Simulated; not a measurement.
**C₂H₆BFSi: single points with varied inputs**

Aim: run C₂H₆BFSi under a spread of inputs, and see what each costs and gives.

Method: the settings change from run to run; program: unnamed code, Gaussian basis.

### 1 The relaxed structure

An earlier PBE0-D4 in a triple-zeta def2 set relaxation fixed the geometry.

11 atoms, charge 0, spin multiplicity 1.

Atoms are counted from 1 here; the program's logs count them from 0.

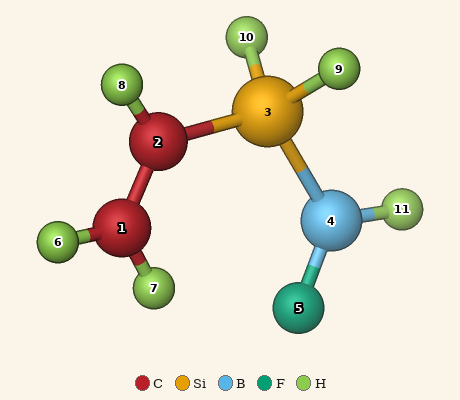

The geometry (carbon red, silicon amber, boron blue, fluorine teal, hydrogen green); atoms are numbered from 1 in the order of the file.

### 2 RPA/STO-3G

Options: high accuracy.

in.yaml

```yaml
crystal:
  periodic: [false, false, false]
  atoms:
    - {symbol: C, position_ang: [-0.578040, 1.678133, -0.554521]}
    - {symbol: C, position_ang: [-0.767035, 0.436364, -0.994268]}
    - {symbol: Si, position_ang: [-0.026099, -1.081156, -0.207634]}
    - {symbol: B, position_ang: [1.124704, -0.757959, 1.438960]}
    - {symbol: F, position_ang: [1.349432, 0.453805, 1.922811]}
    - {symbol: H, position_ang: [-1.031035, 2.534718, -1.046508]}
    - {symbol: H, position_ang: [0.035138, 1.896754, 0.314026]}
    - {symbol: H, position_ang: [-1.397013, 0.298837, -1.872654]}
    - {symbol: H, position_ang: [0.814946, -1.816697, -1.199895]}
    - {symbol: H, position_ang: [-1.106486, -2.035775, 0.184758]}
    - {symbol: H, position_ang: [1.646989, -1.664123, 2.035624]}
basis:
  gaussian: {orbitals: STO-3G}
hamiltonian: {xc: {name: r2SCAN}}
correlation: {method: rpa}
accuracy: high
```

The run is started by

```sh
$ dft run in.yaml --threads 4 --pin off --events-out ev --progress --plain --max-ram 10444MiB
```

Output:

```text
Functional definition: r2SCAN
  name "r2SCAN"
  cite "Furness, Kaplan, Ning, Perdew & Sun, J. Phys. Chem. Lett. 11, 8208 (2020) doi:10.1021/acs.jpclett.0c02405"
  cite "Furness, Kaplan, Ning, Perdew & Sun, J. Phys. Chem. Lett. 11, 9248 (2020) doi:10.1021/acs.jpclett.0c03077"
  parent r2scan
  parameter k0 = 0.174
  parameter k1 = 0.065
  parameter a1 = 4.9479
  exchange = r2scan_x(k0 = k0, k1 = k1, a1 = a1)
  correlation = r2scan_c
717 factors; integrals over basis functions are off by at most 8.5e-9 eV
mean field evaluation 1: about -13274.5864 eV, gradient 1.5e1 eV
mean field evaluation 2: about -13274.4358 eV, gradient 1.5e1 eV
mean field evaluation 4: about -13275.1279 eV, gradient 2.2e0 eV
mean field evaluation 8: about -13275.1421 eV, gradient 7.4e-2 eV
mean field evaluation 16: about -13275.1421 eV, gradient 8.4e-7 eV
mean field -13275.14213778 eV, -487.8524753489 hartree, gradient 1.1e-8 eV, S^2 0.000000; 0 other end points of the search recorded, 0 dependent functions left out
9 core orbitals not correlated: weight in the atoms' cores, before any rotation towards them, 0.999 or more for the frozen orbitals, at most 0.000 for the correlated occupied ones
reference -13232.91026569 eV, -486.3004826753 hartree; 14, 14 occupied and 12, 12 virtual orbitals, 717 factors
Total energy: -13244.31534581 eV, -486.7196116390 hartree
```

Run time: 3.3 s. Hardware: 4 threads of Arm Neoverse V1, shared host.

### 3 wPBEh/6-31++G**

Set apart from the defaults: multiplicity 3, the search for lower states set to light.

Changes to in.yaml since step 2:

```diff
@@ -15,5 +15,6 @@
 basis:
-  gaussian: {orbitals: STO-3G}
-hamiltonian: {xc: {name: r2SCAN}}
-correlation: {method: rpa}
-accuracy: high
+  gaussian: {orbitals: "6-31++G**"}
+magnetization: {spin_polarized: true, initial_magnetization: 2}
+hamiltonian: {xc: {name: wPBEh}}
+scf: {lower_state_search: light}
+output: {forces: true}
```

Launched as before.

Output:

```text
Functional definition: wPBEh
  name "wPBEh"
  cite "Heyd, Scuseria & Ernzerhof, J. Chem. Phys. 118, 8207 (2003) doi:10.1063/1.1564060"
  cite "Krukau, Vydrov, Izmaylov & Scuseria, J. Chem. Phys. 125, 224106 (2006) doi:10.1063/1.2404663"
  cite "Heyd & Scuseria, J. Chem. Phys. 120, 7274 (2004) doi:10.1063/1.1668634"
  cite "Ernzerhof & Perdew, J. Chem. Phys. 109, 3313 (1998) doi:10.1063/1.476928"
  cite "Perdew, Burke & Ernzerhof, Phys. Rev. Lett. 77, 3865 (1996) doi:10.1103/PhysRevLett.77.3865"
  parent pbe
  parameter a = 0.25
  parameter omega = 0.11/bohr
  exchange = wpbe_x - a*pbe_x_sr(omega) + a*exact_x_sr(omega)
  correlation = pbe_c
1187 factors; integrals over basis functions are off by at most 9.6e-4 eV
144 factors; integrals over basis functions are off by at most 1.2e-6 eV
mean field evaluation 1: about -13411.1678 eV, gradient 5.3e1 eV
mean field evaluation 2: about -13225.8844 eV, gradient 1.4e2 eV
mean field evaluation 4: about -13418.4139 eV, gradient 3.7e1 eV
mean field evaluation 8: about -13421.9971 eV, gradient 2.5e1 eV
mean field evaluation 16: about -13429.7323 eV, gradient 4.1e-1 eV
mean field -13429.73444015 eV, -493.5336376745 hartree, gradient 1.7e-5 eV, S^2 2.007804; 1 other end points of the search recorded, 0 dependent functions left out
the calculation of the forces begins
reference -13429.73453593 eV, -493.5336411945 hartree; 24, 22 occupied and 111, 113 virtual orbitals, 1187 factors
Total energy: -13429.73453593 eV, -493.5336411945 hartree
Atom 0 at    -0.578040     1.678133    -0.554521 Å, force     1.304899     9.414240     3.153481 eV/Å
Atom 1 at    -0.767035     0.436364    -0.994268 Å, force    -1.174547    -9.336739    -2.963611 eV/Å
Atom 2 at    -0.026099    -1.081156    -0.207634 Å, force    -0.275452     0.210952    -0.337380 eV/Å
Atom 3 at     1.124704    -0.757959     1.438960 Å, force    -0.035137    -0.405404    -0.109630 eV/Å
Atom 4 at     1.349432     0.453805     1.922811 Å, force     0.077306     0.391412     0.163535 eV/Å
Atom 5 at    -1.031035     2.534718    -1.046508 Å, force     0.063626     0.074549     0.095068 eV/Å
Atom 6 at     0.035138     1.896754     0.314026 Å, force    -0.038393     0.133344    -0.030579 eV/Å
Atom 7 at    -1.397013     0.298837    -1.872654 Å, force     0.015999    -0.167896     0.001896 eV/Å
Atom 8 at     0.814946    -1.816697    -1.199895 Å, force     0.084750    -0.157107    -0.030737 eV/Å
Atom 9 at    -1.106486    -2.035775     0.184758 Å, force    -0.029904    -0.168450     0.046331 eV/Å
Atom 10 at     1.646989    -1.664123     2.035624 Å, force     0.006852     0.011098     0.011625 eV/Å
Dipole moment:    -0.067355    -0.029130    -0.095340 e Å
```

Wall time 6 s (4 threads of Arm Neoverse V1, shared host); peak memory 0.45 GiB.

Largest force 10.014 eV/Å, dipole 0.58 D, ⟨S²⟩ 2.008.

### 4 SPW92/def2-TZVPP

This run has unrestricted orbitals.

Changes to in.yaml since step 3:

```diff
@@ -15,6 +15,4 @@
 basis:
-  gaussian: {orbitals: "6-31++G**"}
-magnetization: {spin_polarized: true, initial_magnetization: 2}
-hamiltonian: {xc: {name: wPBEh}}
-scf: {lower_state_search: light}
-output: {forces: true}
+  gaussian: {orbitals: def2-TZVPP}
+magnetization: {spin_polarized: true, initial_magnetization: 0}
+hamiltonian: {xc: {name: SPW92}}
```

The command is unchanged.

Output:

```text
Functional definition: SPW92
  name "SPW92"
  cite "Dirac, Proc. Camb. Phil. Soc. 26, 376 (1930) doi:10.1017/S0305004100016108"
  cite "Slater, Phys. Rev. 81, 385 (1951) doi:10.1103/PhysRev.81.385"
  cite "Perdew & Wang, Phys. Rev. B 45, 13244 (1992) doi:10.1103/PhysRevB.45.13244"
  exchange = slater_x
  correlation = pw_c
1327 factors; their error is unknown
mean field evaluation 1: about -13357.3376 eV, gradient 4.7e1 eV
mean field evaluation 2: about -13323.1449 eV, gradient 8.4e1 eV
mean field evaluation 4: about -13367.6937 eV, gradient 5.1e0 eV
mean field evaluation 8: about -13367.8304 eV, gradient 6.3e-2 eV
mean field evaluation 16: about -13367.7965 eV, gradient 4.2e-4 eV
mean field -13367.79653244 eV, -491.2574615492 hartree, gradient 1.2e-5 eV, S^2 0.000000; 0 other end points of the search recorded, 0 dependent functions left out
reference -13367.79657580 eV, -491.2574631428 hartree; 23, 23 occupied and 227, 227 virtual orbitals, 1327 factors
Total energy: -13367.79657580 eV, -491.2574631428 hartree
```

Run time: 1.8 s. Hardware: 4 threads of Arm Neoverse V1, shared host; peak memory 0.35 GiB.

⟨S²⟩ 0.000.

### 5 B97M-V/cc-pVDZ

Options: density fitting with def2-universal-jkfit, a point charge of 1.00 e beside it.

Changes to in.yaml since step 4:

```diff
@@ -15,4 +15,3 @@
 basis:
-  gaussian: {orbitals: def2-TZVPP}
-magnetization: {spin_polarized: true, initial_magnetization: 0}
-hamiltonian: {xc: {name: SPW92}}
+  gaussian: {orbitals: cc-pVDZ, fitting: {mean_field: def2-universal-jkfit}, point_charges: [{charge: 1.00, position_ang: [4.649, -0.076, -0.245]}]}
+hamiltonian: {xc: {name: B97M-V}}
```

Launched as before.

Output:

```text
Functional definition: B97M-V
  name "B97M-V"
  cite "Mardirossian & Head-Gordon, J. Chem. Phys. 142, 074111 (2015) doi:10.1063/1.4907719"
  cite "Becke, J. Chem. Phys. 107, 8554 (1997) doi:10.1063/1.475007"
  cite "Vydrov & Van Voorhis, J. Chem. Phys. 133, 244103 (2010) doi:10.1063/1.3521275"
  # Of w^i u^j: cxij and so on, Table III.
  parameter cx00 = 1.000
  parameter cx01 = 1.308
  parameter cx02 = 1.901
  parameter cx10 = 0.416
  parameter cx11 = 3.070
  parameter css00 = 1.000
  parameter css02 = -1.855
  parameter css10 = -5.668
  parameter css32 = -20.497
  parameter css42 = -20.364
  parameter cos00 = 1.000
  parameter cos01 = 1.573
  parameter cos03 = -6.298
  parameter cos10 = 2.535
  parameter cos32 = -6.427
  parameter b = 6.0
  parameter c = 0.01
  gx(w, u) = cx00 + cx01*u + cx02*u^2 + (cx10 + cx11*u)*w
  gss(w, u) = css00 + css02*u^2 + css10*w + (css32*w^3 + css42*w^4)*u^2
  gos(w, u) = cos00 + cos01*u + cos03*u^3 + cos10*w + cos32*w^3*u^2
  exchange = spin_sum(e_x_unif_s*gx(b97_w, b97_u_x))
  correlation = spin_sum(e_c_pw_mod_same_spin*gss(b97_w, b97_u_same))
      + integral(e_c_pw_mod_opposite_spin*gos(b97_w_opposite, b97_u_opposite)) + vv10(b, c)
538 factors; integrals over basis functions are off by at most 3.2e-1 eV
mean field evaluation 1: about -13434.8859 eV, gradient 4.5e1 eV
mean field evaluation 2: about -13428.3977 eV, gradient 6.5e1 eV
mean field evaluation 4: about -13440.0676 eV, gradient 3.4e0 eV
mean field evaluation 8: about -13440.0988 eV, gradient 2.1e-1 eV
mean field evaluation 16: about -13440.0989 eV, gradient 5.2e-5 eV
mean field -13440.09893337 eV, -493.9145257750 hartree, gradient 5.2e-5 eV, S^2 0.000000; 0 other end points of the search recorded, 0 dependent functions left out
reference -13440.09898865 eV, -493.9145278068 hartree; 23, 23 occupied and 81, 81 virtual orbitals, 538 factors
Total energy: -13440.09898865 eV, -493.9145278068 hartree
```

Run time: 3.5 s. Hardware: 4 threads of Arm Neoverse V1, shared host.

### 6 wPBEh/6-31G*

Changes to in.yaml since step 5:

```diff
@@ -15,3 +15,3 @@
 basis:
-  gaussian: {orbitals: cc-pVDZ, fitting: {mean_field: def2-universal-jkfit}, point_charges: [{charge: 1.00, position_ang: [4.649, -0.076, -0.245]}]}
-hamiltonian: {xc: {name: B97M-V}}
+  gaussian: {orbitals: "6-31G*"}
+hamiltonian: {xc: {name: wPBEh}}
```

Same command.

Output:

```text
Functional definition: wPBEh
  name "wPBEh"
  cite "Heyd, Scuseria & Ernzerhof, J. Chem. Phys. 118, 8207 (2003) doi:10.1063/1.1564060"
  cite "Krukau, Vydrov, Izmaylov & Scuseria, J. Chem. Phys. 125, 224106 (2006) doi:10.1063/1.2404663"
  cite "Heyd & Scuseria, J. Chem. Phys. 120, 7274 (2004) doi:10.1063/1.1668634"
  cite "Ernzerhof & Perdew, J. Chem. Phys. 109, 3313 (1998) doi:10.1063/1.476928"
  cite "Perdew, Burke & Ernzerhof, Phys. Rev. Lett. 77, 3865 (1996) doi:10.1103/PhysRevLett.77.3865"
  parent pbe
  parameter a = 0.25
  parameter omega = 0.11/bohr
  exchange = wpbe_x - a*pbe_x_sr(omega) + a*exact_x_sr(omega)
  correlation = pbe_c
909 factors; integrals over basis functions are off by at most 1.2e-3 eV
126 factors; integrals over basis functions are off by at most 2.9e-7 eV
mean field evaluation 1: about -13429.0864 eV, gradient 4.2e1 eV
mean field evaluation 2: about -13427.0536 eV, gradient 5.1e1 eV
mean field evaluation 4: about -13433.1196 eV, gradient 2.8e0 eV
mean field evaluation 8: about -13433.3779 eV, gradient 3.4e-1 eV
mean field evaluation 16: about -13433.3782 eV, gradient 1.9e-5 eV
mean field -13433.37819516 eV, -493.6675432013 hartree, gradient 1.9e-5 eV, S^2 0.000000; 0 other end points of the search recorded, 0 dependent functions left out
reference -13433.37822678 eV, -493.6675443635 hartree; 23, 23 occupied and 68, 68 virtual orbitals, 909 factors
Total energy: -13433.37822678 eV, -493.6675443635 hartree
```

It took 1.1 s on 4 threads of Arm Neoverse V1, shared host.

### 7 PBEsol/cc-pVTZ-DK

This run has D3(BJ) dispersion, the search for lower states set to off.

Changes to in.yaml since step 6:

```diff
@@ -15,3 +15,5 @@
 basis:
-  gaussian: {orbitals: "6-31G*"}
-hamiltonian: {xc: {name: wPBEh}}
+  gaussian: {orbitals: cc-pVTZ-DK}
+hamiltonian: {xc: {name: PBEsol}, dispersion: d3bj}
+scf: {lower_state_search: off}
+output: {forces: true}
```

The command is unchanged.

Output:

```text
Functional definition: PBEsol
  name "PBEsol"
  cite "Perdew et al., Phys. Rev. Lett. 100, 136406 (2008) doi:10.1103/PhysRevLett.100.136406"
  cite "Perdew, Burke & Ernzerhof, Phys. Rev. Lett. 77, 3865 (1996) doi:10.1103/PhysRevLett.77.3865"
  parent pbesol
  exchange = pbesol_x
  correlation = pbesol_c
these checks for a lower state are left out or cut short: stability, starts, cluster_reference, orbital_swaps, neighbouring_geometries, increment
1318 factors; their error is unknown
mean field evaluation 1: about -13409.3558 eV, gradient 6.1e1 eV
mean field evaluation 2: about -13388.9371 eV, gradient 1.0e2 eV
mean field evaluation 4: about -13418.0327 eV, gradient 6.0e0 eV
mean field evaluation 8: about -13418.1369 eV, gradient 1.5e-1 eV
mean field evaluation 16: about -13418.0839 eV, gradient 1.7e-4 eV
mean field -13418.08387658 eV, -493.1054873603 hartree, gradient 2.8e-6 eV, S^2 0.000000; 0 other end points of the search recorded, 0 dependent functions left out
the calculation of the forces begins
reference -13418.08392079 eV, -493.1054889851 hartree; 23, 23 occupied and 215, 215 virtual orbitals, 1318 factors
Total energy: -13418.17565851 eV, -493.1088602840 hartree
Relativity: scalar
Atom 0 at    -0.578040     1.678133    -0.554521 Å, force     0.016406     0.073684     0.035115 eV/Å
Atom 1 at    -0.767035     0.436364    -0.994268 Å, force     0.045692    -0.214654     0.029244 eV/Å
Atom 2 at    -0.026099    -1.081156    -0.207634 Å, force     0.101031     0.212464     0.177423 eV/Å
Atom 3 at     1.124704    -0.757959     1.438960 Å, force    -0.135441    -0.066438    -0.201843 eV/Å
Atom 4 at     1.349432     0.453805     1.922811 Å, force     0.031891     0.232177     0.078923 eV/Å
Atom 5 at    -1.031035     2.534718    -1.046508 Å, force    -0.143767     0.262764    -0.157038 eV/Å
Atom 6 at     0.035138     1.896754     0.314026 Å, force     0.203315     0.053758     0.283929 eV/Å
Atom 7 at    -1.397013     0.298837    -1.872654 Å, force    -0.187769    -0.060107    -0.266785 eV/Å
Atom 8 at     0.814946    -1.816697    -1.199895 Å, force     0.125406    -0.139084    -0.154875 eV/Å
Atom 9 at    -1.106486    -2.035775     0.184758 Å, force    -0.163327    -0.172546     0.053422 eV/Å
Atom 10 at     1.646989    -1.664123     2.035624 Å, force     0.106563    -0.182019     0.122483 eV/Å
Dipole moment:    -0.054200     0.059173    -0.064744 e Å
Checks for a lower state left out: stability, starts, cluster_reference, orbital_swaps, neighbouring_geometries, increment
```

Wall time 1.8 s (4 threads of Arm Neoverse V1, shared host); peak memory 0.29 GiB.

Largest force 0.353 eV/Å, dipole 0.50 D.

[end of part 1 of 2]
